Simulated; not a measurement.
# Relaxation around F on the O site in Al₂O₃

F on the O site in Al₂O₃, a crystal with space group R3̄c: neutral, in a supercell of 80 atoms whose total spin moment was set to 1 μB. The atoms were relaxed with PBEsol.

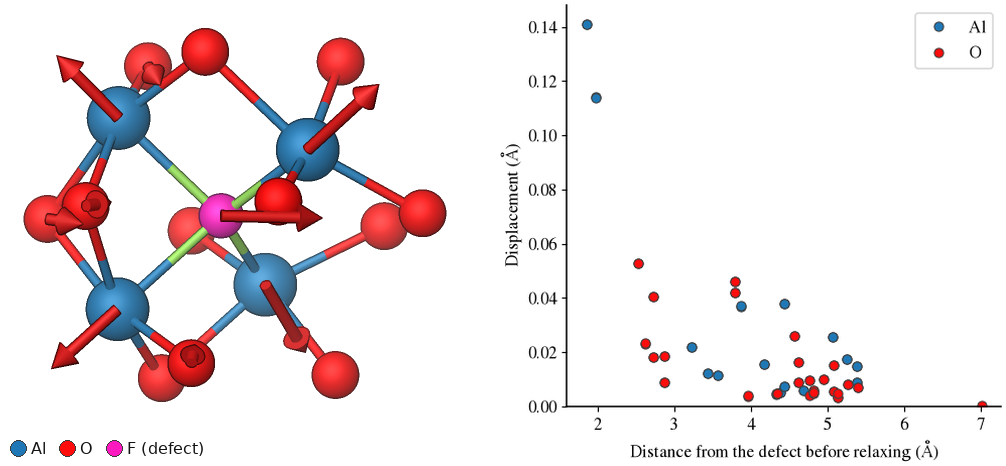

Left: the surroundings of the defect before relaxing, with arrows 11 times as long as the displacements. Right: how far each other atom moves.

The nearest neighbours of the F atom are four Al. Their distance from it grows from 1.92 to 2.06 Å on average. F itself leaves the site's centre by 0.13 Å. The largest displacement of another atom is 0.14 Å; beyond 4.8 Å, half the shortest distance between a defect and its periodic image, no atom moves by more than 0.03 Å.

The run (relaxation of atoms, PBEsol, spin-polarised, Al32O47F, 80 atoms, k-mesh 1×1×1, cutoff 420 eV) took 2.6 min on 2 threads of Arm Neoverse V2, shared host.
